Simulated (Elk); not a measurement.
# FeSb: density of states, spin by spin

FeSb in the hexagonal space group P6₃/mmc, a = 4.060 Å and c = 5.130 Å. Computed with PBE in Elk (10 × 10 × 8 k-points). Zero is the Fermi level. The minority spin is drawn to the left.

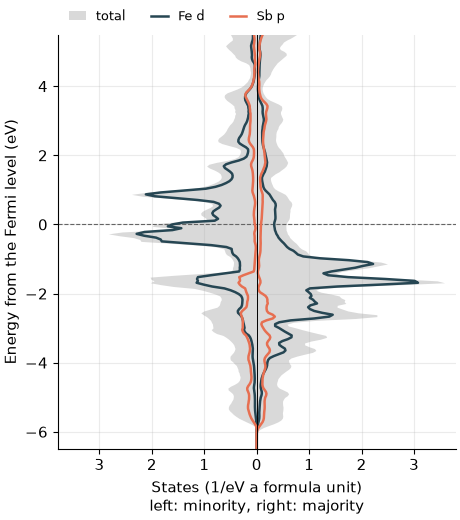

The majority spin holds 1.47 more electrons a formula unit than the minority spin, so the spin moment is 1.47 μB. At the Fermi level the majority spin has 0.56 and the minority spin 2.0 states per eV and formula unit, 3.5 times as many in the minority spin. Centres of the Fe d states: −1.4 eV for the majority spin and 0.0 eV for the minority spin, so exchange splits them by 1.4 eV. Of the few simple magnetic orders tried, parallel moments have the lowest energy. That alone doesn't make FeSb a ferromagnet, since spirals and orders with longer periods weren't among them. The curves by orbital count only what lies inside spheres round the atoms. The run leaves out spin–orbit coupling, which for Sb splits and shifts bands noticeably.

Cost of the run (Elk, PBE, LAPW, spin-polarised, FeSb, 4 atoms, k-mesh 10×10×8): 2.3 min of wall time on 16 threads of Arm Neoverse N1, shared host.
